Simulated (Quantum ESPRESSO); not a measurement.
# Counting the atoms in a cell of TlI

TlI (space group Pm3̄m, No. 221), with a = 4.268 Å. Cell and atoms were relaxed with PBE with D2 dispersion in Quantum ESPRESSO.

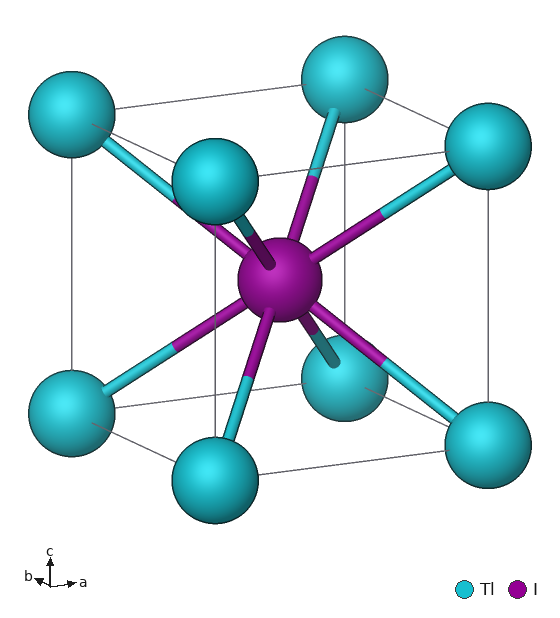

An atom on a face belongs half to this cell, one on an edge a quarter and one at a corner an eighth, since the neighbouring cells share it. That gives:

| element | place | drawn | share of each | atoms |
| --- | --- | --- | --- | --- |
| Tl | at a corner | 8 | 1/8 | 1 |
| I | inside | 1 | 1 | 1 |

So the cell holds 1 Tl and 1 I, which is one formula unit of TlI.

Its volume is 77.76 Å³ and the atoms in it weigh 331.28 u, so the density is 331.28 × 1.6605 / 77.76 = 7.07 g/cm³.

Run time: 44 s on 4 MPI ranks of Intel Xeon at 2.30GHz, shared host (Quantum ESPRESSO's pw.x, cell relaxation, PBE+D2, TlI, 2 atoms, k-mesh 6×6×6, cutoff 612.3 eV).

[This study's Quantum ESPRESSO runs used version 7.5.]
